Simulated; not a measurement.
Run report: Pt3F, geometry relaxation (part 1 of 3)

Pt3F (slab, 4 atoms in the cell), computed with DFT PBE, scalar-relativistic, plane waves, PAW, PAW set soft_1, no spin polarisation.

The structure derives from an entry of the Crystallography Open Database. The input holds or restrains some coordinates. Forces given for the steps count only the free coordinates. Figures and captions count atoms from 1; the log counts them from 0 in places.

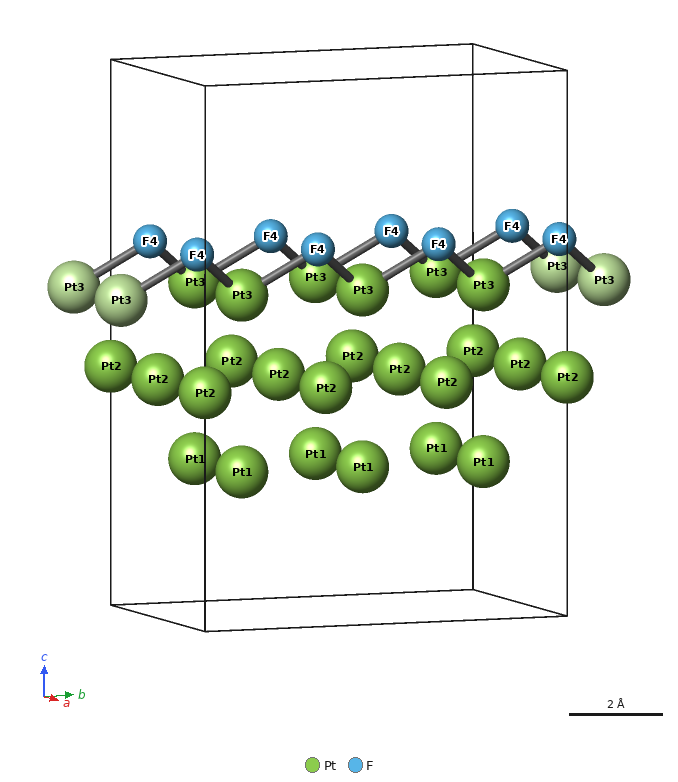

**Figure 1.** The input geometry (ball-and-stick view of the 2 × 3 repeat of the cell, with the vacuum cut short, seen slightly off an axis; neighbours outside the cell are drawn fainter; atoms are numbered from 1 in the order of the input). An atom can appear more than once, as a periodic image.

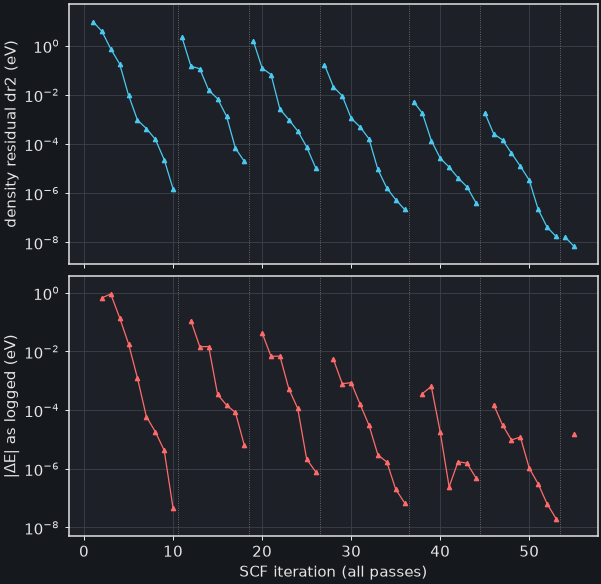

**Figure 2.** Convergence of the self-consistent field: density residual dr2 and size of the energy change against the SCF iteration. The dotted lines part the SCF passes of the relaxation: geometry steps, rejected trials and re-solves on a re-selected basis. The 7 passes take 2 to 10 iterations each, 55 in all.

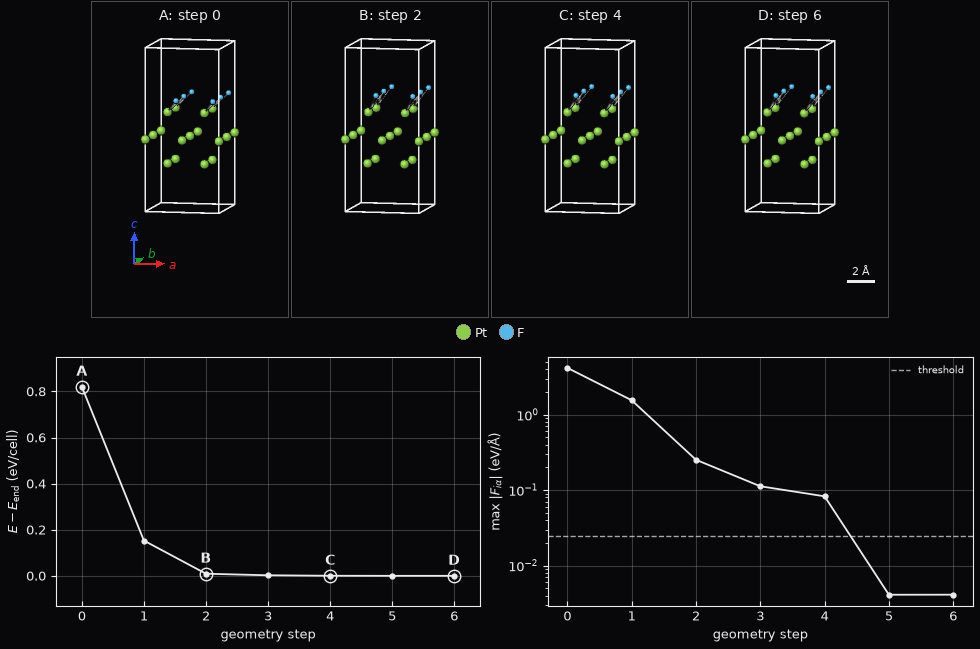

**Figure 3.** Frames of the restrained relaxation (ball-and-stick view of the 2 × 2 repeat of the cell, with the vacuum cut short, seen slightly off an axis) above the curves, on which the letters mark them (the first geometry is step 0 here and step 1 in the log).

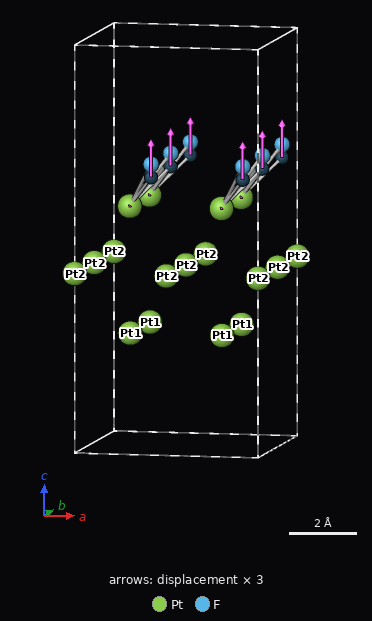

**Figure 4.** Start (faint) and end (solid) with the displacements as pink arrows, magnified 3 times (ball-and-stick view of the 2 × 2 repeat of the cell, with the vacuum cut short, seen slightly off an axis). The atom that moves furthest is F4 (0.40 Å). By element the largest moves are F 0.40 Å, Pt 0.03 Å. The lattice vectors keep their values. Among the contacts that change: Pt3–F4 1.980 → 2.235 Å. Among the angles that change: F4–Pt3–F4 90.3° → 77.8°, Pt3–F4–Pt3 90.3° → 77.8°. Over 6 geometry steps the energy falls by 0.820 eV per cell of the calculation. Largest force component: 4.2 eV/Å at the start, 0.0041 eV/Å at the end. (Atoms are counted from 1 in the order of the input.)

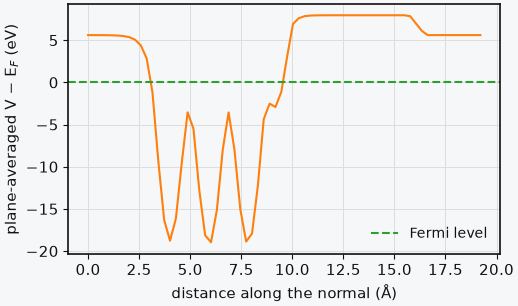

**Figure 5.** Plane average of the electrostatic potential energy of an electron across the cell, from the Fermi level. The vacuum level lies 7.96 eV above the Fermi level on the upper side and 5.61 eV on the lower.

These pictures come from the run below.

The input
```yaml
crystal:
  lattice:
    - [2.8071640675, 0.0, 0.0]
    - [0.0, 2.8071640675, 0.0]
    - [0.0, 0.0, 19.3513901305]
  atoms:
    - { symbol: Pt, position: [0.5, 0.5, 0.2067034964] }
    - { symbol: Pt, position: [0.0, 0.0, 0.3062505503] }
    - { symbol: Pt, position: [0.5, 0.5, 0.4057274479] }
    - { symbol: F, position: [0.8333333333, 1.0, 0.4593330671] }
basis:
  ecutwfc: 420
kpoints:
  mp_grid: { grid: [9, 9, 1] }
hamiltonian:
  xc: pbe
  pseudopotentials: { kind: paw, paw: { folder: soft_1 } }
scf:
  occupations: { method: gaussian, width: 0.1 }
output:
  forces: true
  eigenvalues: true
relax:
  adjacent_minimum: "off"
  f_tol: 0.025
  max_steps: 30
  constraints: [{ sites: [0, 1] }, { sites: [3], fix: xy }]
efield:
  axis: 3
  dipole_correction: true
  ramp_width: 0.04
```

Launch command:
```bash
dft run input.yaml --threads 1 --pin off --max-ram 3072MiB --backend cpu --events-out ev --progress --plain --runs-dir out
```

What the program printed
```
Engine: dft, aarch64-unknown-linux-gnu
Pseudopotentials: kind: paw
Pseudopotential: Pt, paw, valence charge 18, recommended cutoff 420 eV (normal), [file]
Pseudopotential: F, paw, valence charge 7, recommended cutoff 420 eV (normal), [file]
Functional definition: PBE
  parameter kappa = 0.804
  parameter beta = 0.06672455060314922
  exchange = pbe_x(kappa = kappa, mu = beta*pi^2/3)
  correlation = pbe_c(beta = beta)
Crystal: 4 atoms, lattice volume = 152.492 Å³
Basis set: ecut = 420 eV, 2997 PW (Γ), exchange–correlation on 40×40×270 points (8 copies of the dense FFT grid, shifted against one another)
Bands: 37, of which v1, the nominal top of the filled ones, is band 31 counted from 1 (30 counted from 0)
Symmetry: 2 space group operations
Space group: Pm (ITA 6), of the structure as read, at distance tolerance 5.3e-5 Å
k-points: 25 of 81 (time reversal used)
Non-local potential: Pt, projectors of the file, l = 0: 3, l = 1: 2, l = 2: 2, l = 3: 1
Non-local potential: F, projectors of the file, l = 0: 2, l = 1: 2, l = 2: 1
PAW form: soft (Blöchl's): semilocal exchange-correlation on the pseudo side does not see the compensation charge
PAW one-centre angular grid: Pt, 590 points (default); XC on 64 Gauss nodes
PAW one-centre angular grid: F, 110 points (default); XC on 64 Gauss nodes
Initial density: superposition of atomic densities (neutral atoms: chi_scale 0, normalization atom)
Initial wavefunctions: pseudopotential atomic-orbital guess
Functional: x = pbe(κ = 0.804, μ = 0.2195149727645171), c = pbe(β = 0.06672455060314922)
SCF iter   1: F=—  HF=-38380.290827 eV  |F-HF|=—  |Δ(HF+E_count)|=         —  Δρ=6.84e-2  dr2=9.60e0  ethr=3.10e-3  p=-0.000 e·Å  D=-1.05e-5 V/Å  ΔV_dip=0.00 eV  dr2_dipole=9.45e-1  V_vac-E_F(+/−)=4.59/4.59 eV  ⟨swp⟩=8.0  Hψ=4200  notcnv=0
efield: sawtooth ramp at fractional position 0.8130 (placed from the atoms, in the widest stretch of the axis that holds none; the zero of the levels goes with the place), width 0.0400; the density the first Hamiltonian is built on has a dipole p = -0.000 e·Å; the dipole correction subtracts the counter field D = -1.05e-5 V/Å, which shifts the + side's vacuum level by +0.00 eV against the − side's; the planar-averaged density in the ramp window peaks in size at 7.5e-6 e/Å³
preconditioner: auto → LDOS  [metal: Δε(μ)=0.013 eV  Ē_g=9.353 eV  σ=0.100 eV  W_gap=0.07  n_scr=34 (ndim 8)  ℏωp=18.3 eV  f_vac=0.601  D(μ)=4.47/eV (n_scr^D=26)  β→1.0]
SCF iter   2: F=—  HF=-38379.619421 eV  |F-HF|=—  |Δ(HF+E_count)|=   6.71e-1  Δρ=4.19e-2  dr2=3.90e0  ethr=3.10e-3  p=0.046 e·Å  D=5.48e-2 V/Å  ΔV_dip=-1.06 eV  dr2_dipole=5.46e-3  V_vac-E_F(+/−)=4.36/5.42 eV  ⟨swp⟩=3.0  Hψ=2479  notcnv=0  defer=26
SCF iter   3: F=—  HF=-38378.706920 eV  |F-HF|=—  |Δ(HF+E_count)|=   9.13e-1  Δρ=1.94e-2  dr2=7.46e-1  ethr=3.10e-3  p=0.029 e·Å  D=3.49e-2 V/Å  ΔV_dip=-0.68 eV  dr2_dipole=7.81e-3  V_vac-E_F(+/−)=4.97/5.65 eV  ⟨swp⟩=3.2  Hψ=2232  notcnv=0  defer=22
SCF iter   4: F=—  HF=-38378.566018 eV  |F-HF|=—  |Δ(HF+E_count)|=   1.41e-1  Δρ=7.58e-3  dr2=1.82e-1  ethr=1.22e-3  p=0.015 e·Å  D=1.72e-2 V/Å  ΔV_dip=-0.33 eV  dr2_dipole=2.02e-2  V_vac-E_F(+/−)=5.16/5.50 eV  ⟨swp⟩=2.1  Hψ=1533  notcnv=0  defer=22
SCF iter   5: F=—  HF=-38378.547886 eV  |F-HF|=—  |Δ(HF+E_count)|=   1.81e-2  Δρ=1.91e-3  dr2=9.66e-3  ethr=2.98e-4  p=0.014 e·Å  D=1.63e-2 V/Å  ΔV_dip=-0.32 eV  dr2_dipole=3.94e-4  V_vac-E_F(+/−)=5.33/5.65 eV  ⟨swp⟩=2.2  Hψ=1452  notcnv=0  defer=25
SCF iter   6: F=—  HF=-38378.549129 eV  |F-HF|=—  |Δ(HF+E_count)|=   1.24e-3  Δρ=6.73e-4  dr2=9.48e-4  ethr=1.58e-5  p=0.010 e·Å  D=1.18e-2 V/Å  ΔV_dip=-0.23 eV  dr2_dipole=6.64e-6  V_vac-E_F(+/−)=5.41/5.64 eV  ⟨swp⟩=2.1  Hψ=1512  notcnv=0  defer=25
SCF iter   7: F=—  HF=-38378.549189 eV  |F-HF|=—  |Δ(HF+E_count)|=   6.00e-5  Δρ=2.91e-4  dr2=4.28e-4  ethr=1.55e-6  p=0.010 e·Å  D=1.18e-2 V/Å  ΔV_dip=-0.23 eV  dr2_dipole=2.64e-5  V_vac-E_F(+/−)=5.41/5.64 eV  ⟨swp⟩=2.3  Hψ=1580  notcnv=0  defer=25
SCF iter   8: F=—  HF=-38378.549207 eV  |F-HF|=—  |Δ(HF+E_count)|=   1.85e-5  Δρ=1.87e-4  dr2=1.58e-4  ethr=7.01e-7  p=0.010 e·Å  D=1.15e-2 V/Å  ΔV_dip=-0.22 eV  dr2_dipole=6.90e-6  V_vac-E_F(+/−)=5.41/5.64 eV  ⟨swp⟩=1.2  Hψ=924  notcnv=0  defer=25
SCF iter   9: F=—  HF=-38378.549212 eV  |F-HF|=—  |Δ(HF+E_count)|=   4.26e-6  Δρ=7.24e-5  dr2=2.34e-5  ethr=2.59e-7  p=0.010 e·Å  D=1.13e-2 V/Å  ΔV_dip=-0.22 eV  dr2_dipole=3.66e-7  V_vac-E_F(+/−)=5.42/5.64 eV  ⟨swp⟩=1.6  Hψ=1024  notcnv=0  defer=25
SCF iter  10: F=-38378.549211 eV  HF=-38378.549212 eV  |F-HF|=7.05e-7  |Δ(HF+E_count)|=   4.47e-8  Δρ=2.13e-5  dr2=1.50e-6  ethr=2.56e-8  p=0.010 e·Å  D=1.13e-2 V/Å  ΔV_dip=-0.22 eV  dr2_dipole=1.30e-8  V_vac-E_F(+/−)=5.42/5.64 eV  ⟨swp⟩=13.5  Hψ=4189  notcnv=0
SCF 1 converged in 10 iterations: F = -38378.549211 eV  dr2 = 1.50e-6
  greatest PAW one-centre occupation: 1.000 electrons in one spin orbital (limit 2), on the Pt atom at site 1 (counted from 0), in its partial waves of l = 0
relax step   1: F+E_penalty+E_count = -38378.54921089 eV  Δ(F+E_penalty+E_count) = +0.000e0 eV  max|allowed force component| = 4.189e0 eV/Å  Δτ_max = 0.0000 Å  (10 SCF iters, dr2 threshold 1.56e-5 eV, accepted)
Initial density: handed on by an earlier stage of this run
Initial wavefunctions: those handed on with the density
SCF iter   1: F=—  HF=-38379.357802 eV  |F-HF|=—  |Δ(HF+E_count)|=         —  Δρ=2.09e-2  dr2=2.20e0  ethr=3.10e-3  p=0.010 e·Å  D=1.14e-2 V/Å  ΔV_dip=-0.22 eV  dr2_dipole=8.03e-1  V_vac-E_F(+/−)=5.44/5.66 eV  ⟨swp⟩=4.4  Hψ=2562  notcnv=0  defer=19
efield: sawtooth ramp at fractional position 0.8130 (handed on by an earlier solve), width 0.0400; the density the first Hamiltonian is built on has a dipole p = 0.010 e·Å; the dipole correction subtracts the counter field D = 1.14e-2 V/Å, which shifts the + side's vacuum level by -0.22 eV against the − side's; the planar-averaged density in the ramp window peaks in size at 6.2e-6 e/Å³
preconditioner: auto → LDOS  [metal: Δε(μ)=0.025 eV  Ē_g=9.031 eV  σ=0.100 eV  W_gap=0.14  n_scr=34 (ndim 8)  ℏωp=18.3 eV  f_vac=0.597  D(μ)=7.41/eV (n_scr^D=62)  β→1.0]
SCF iter   2: F=—  HF=-38379.245624 eV  |F-HF|=—  |Δ(HF+E_count)|=   1.12e-1  Δρ=1.19e-2  dr2=1.49e-1  ethr=3.10e-3  p=-0.044 e·Å  D=-5.19e-2 V/Å  ΔV_dip=1.00 eV  dr2_dipole=1.37e-2  V_vac-E_F(+/−)=6.63/5.62 eV  ⟨swp⟩=2.5  Hψ=1302  notcnv=0  defer=21
SCF iter   3: F=—  HF=-38379.231136 eV  |F-HF|=—  |Δ(HF+E_count)|=   1.45e-2  Δρ=7.16e-3  dr2=1.15e-1  ethr=2.44e-4  p=-0.043 e·Å  D=-5.15e-2 V/Å  ΔV_dip=1.00 eV  dr2_dipole=2.07e-2  V_vac-E_F(+/−)=6.57/5.57 eV  ⟨swp⟩=2.4  Hψ=1896  notcnv=0  defer=21
SCF iter   4: F=—  HF=-38379.216484 eV  |F-HF|=—  |Δ(HF+E_count)|=   1.47e-2  Δρ=2.87e-3  dr2=1.55e-2  ethr=1.88e-4  p=-0.050 e·Å  D=-5.89e-2 V/Å  ΔV_dip=1.14 eV  dr2_dipole=1.43e-5  V_vac-E_F(+/−)=6.73/5.59 eV  ⟨swp⟩=2.0  Hψ=1095  notcnv=0  defer=21
SCF iter   5: F=—  HF=-38379.216828 eV  |F-HF|=—  |Δ(HF+E_count)|=   3.43e-4  Δρ=1.55e-3  dr2=6.95e-3  ethr=2.55e-5  p=-0.052 e·Å  D=-6.14e-2 V/Å  ΔV_dip=1.19 eV  dr2_dipole=1.23e-4  V_vac-E_F(+/−)=6.77/5.58 eV  ⟨swp⟩=1.8  Hψ=1126  notcnv=0  defer=21
SCF iter   6: F=—  HF=-38379.216680 eV  |F-HF|=—  |Δ(HF+E_count)|=   1.48e-4  Δρ=7.03e-4  dr2=1.36e-3  ethr=1.14e-5  p=-0.053 e·Å  D=-6.32e-2 V/Å  ΔV_dip=1.22 eV  dr2_dipole=4.05e-5  V_vac-E_F(+/−)=6.81/5.58 eV  ⟨swp⟩=1.7  Hψ=1080  notcnv=0  defer=21
SCF iter   7: F=—  HF=-38379.216597 eV  |F-HF|=—  |Δ(HF+E_count)|=   8.30e-5  Δρ=1.78e-4  dr2=6.78e-5  ethr=1.64e-7  p=-0.054 e·Å  D=-6.42e-2 V/Å  ΔV_dip=1.24 eV  dr2_dipole=1.30e-6  V_vac-E_F(+/−)=6.83/5.59 eV  ⟨swp⟩=13.3  Hψ=5618  notcnv=0
SCF iter   8: F=-38379.216588 eV  HF=-38379.216603 eV  |F-HF|=1.48e-5  |Δ(HF+E_count)|=   6.36e-6  Δρ=8.65e-5  dr2=1.97e-5  ethr=1.11e-7  p=-0.054 e·Å  D=-6.44e-2 V/Å  ΔV_dip=1.25 eV  dr2_dipole=4.54e-7  V_vac-E_F(+/−)=6.83/5.59 eV  ⟨swp⟩=10.2  Hψ=3845  notcnv=0
SCF 2 converged in 8 iterations: F = -38379.216588 eV  dr2 = 1.97e-5
relax step   2: F+E_penalty+E_count = -38379.21658840 eV  Δ(F+E_penalty+E_count) = -6.674e-1 eV  max|allowed force component| = 1.557e0 eV/Å  Δτ_max = 0.1946 Å  (8 SCF iters, dr2 threshold 1.00e-4 eV, accepted)
iter 1 solved again at ethr=2.45e-3 eV; its pass at ethr=3.10e-3 eV (dr2=1.49e0 eV) is discarded
SCF iter   1: F=—  HF=-38379.416474 eV  |F-HF|=—  |Δ(HF+E_count)|=         —  Δρ=1.77e-2  dr2=1.62e0  ethr=2.45e-3  p=-0.054 e·Å  D=-6.44e-2 V/Å  ΔV_dip=1.25 eV  dr2_dipole=5.98e-1  V_vac-E_F(+/−)=6.92/5.68 eV  ⟨swp⟩=1.0  Hψ=3570  notcnv=0  defer=18
efield: sawtooth ramp at fractional position 0.8130 (handed on by an earlier solve), width 0.0400; the density the first Hamiltonian is built on has a dipole p = -0.054 e·Å; the dipole correction subtracts the counter field D = -6.44e-2 V/Å, which shifts the + side's vacuum level by +1.25 eV against the − side's; the planar-averaged density in the ramp window peaks in size at 7.1e-6 e/Å³
preconditioner: auto → LDOS  [metal: Δε(μ)=0.029 eV  Ē_g=8.772 eV  σ=0.100 eV  W_gap=0.16  n_scr=34 (ndim 8)  ℏωp=18.3 eV  f_vac=0.588  D(μ)=7.46/eV (n_scr^D=70)  β→1.0]
SCF iter   2: F=—  HF=-38379.373418 eV  |F-HF|=—  |Δ(HF+E_count)|=   4.31e-2  Δρ=7.67e-3  dr2=1.23e-1  ethr=2.45e-3  p=-0.090 e·Å  D=-1.07e-1 V/Å  ΔV_dip=2.07 eV  dr2_dipole=2.40e-2  V_vac-E_F(+/−)=7.71/5.64 eV  ⟨swp⟩=2.7  Hψ=1327  notcnv=0  defer=18
SCF iter   3: F=—  HF=-38379.366621 eV  |F-HF|=—  |Δ(HF+E_count)|=   6.80e-3  Δρ=5.45e-3  dr2=6.73e-2  ethr=2.02e-4  p=-0.086 e·Å  D=-1.02e-1 V/Å  ΔV_dip=1.98 eV  dr2_dipole=1.75e-2  V_vac-E_F(+/−)=7.59/5.61 eV  ⟨swp⟩=2.1  Hψ=1534  notcnv=0  defer=18
SCF iter   4: F=—  HF=-38379.359669 eV  |F-HF|=—  |Δ(HF+E_count)|=   6.95e-3  Δρ=1.20e-3  dr2=2.62e-3  ethr=1.10e-4  p=-0.090 e·Å  D=-1.07e-1 V/Å  ΔV_dip=2.07 eV  dr2_dipole=6.69e-5  V_vac-E_F(+/−)=7.68/5.61 eV  ⟨swp⟩=1.0  Hψ=947  notcnv=0  defer=19
SCF iter   5: F=—  HF=-38379.360201 eV  |F-HF|=—  |Δ(HF+E_count)|=   5.31e-4  Δρ=5.17e-4  dr2=9.83e-4  ethr=4.30e-6  p=-0.091 e·Å  D=-1.08e-1 V/Å  ΔV_dip=2.09 eV  dr2_dipole=7.35e-9  V_vac-E_F(+/−)=7.70/5.61 eV  ⟨swp⟩=2.0  Hψ=1231  notcnv=0  defer=19
SCF iter   6: F=—  HF=-38379.360315 eV  |F-HF|=—  |Δ(HF+E_count)|=   1.14e-4  Δρ=3.14e-4  dr2=3.39e-4  ethr=1.61e-6  p=-0.092 e·Å  D=-1.09e-1 V/Å  ΔV_dip=2.10 eV  dr2_dipole=2.15e-6  V_vac-E_F(+/−)=7.72/5.61 eV  ⟨swp⟩=1.8  Hψ=1070  notcnv=0  defer=19
SCF iter   7: F=—  HF=-38379.360317 eV  |F-HF|=—  |Δ(HF+E_count)|=   2.14e-6  Δρ=1.47e-4  dr2=7.66e-5  ethr=1.64e-7  p=-0.092 e·Å  D=-1.09e-1 V/Å  ΔV_dip=2.11 eV  dr2_dipole=4.32e-8  V_vac-E_F(+/−)=7.72/5.61 eV  ⟨swp⟩=12.3  Hψ=4848  notcnv=0
SCF iter   8: F=-38379.360309 eV  HF=-38379.360318 eV  |F-HF|=8.42e-6  |Δ(HF+E_count)|=   7.98e-7  Δρ=5.38e-5  dr2=1.10e-5  ethr=1.26e-7  p=-0.092 e·Å  D=-1.09e-1 V/Å  ΔV_dip=2.11 eV  dr2_dipole=1.86e-12  V_vac-E_F(+/−)=7.72/5.61 eV  ⟨swp⟩=8.7  Hψ=3664  notcnv=0
SCF 3 converged in 8 iterations: F = -38379.360309 eV  dr2 = 1.10e-5
relax step   3: F+E_penalty+E_count = -38379.36030910 eV  Δ(F+E_penalty+E_count) = -1.437e-1 eV  max|allowed force component| = 2.528e-1 eV/Å  Δτ_max = 0.1969 Å  (8 SCF iters, dr2 threshold 1.00e-4 eV, accepted)
```

The PBE relaxation behind this (4 atoms in its input) took 3 min of wall time on one thread of Arm Neoverse N1, with a peak memory of 0.41 GiB. The host was shared, so the time is rough. The program was a development build.
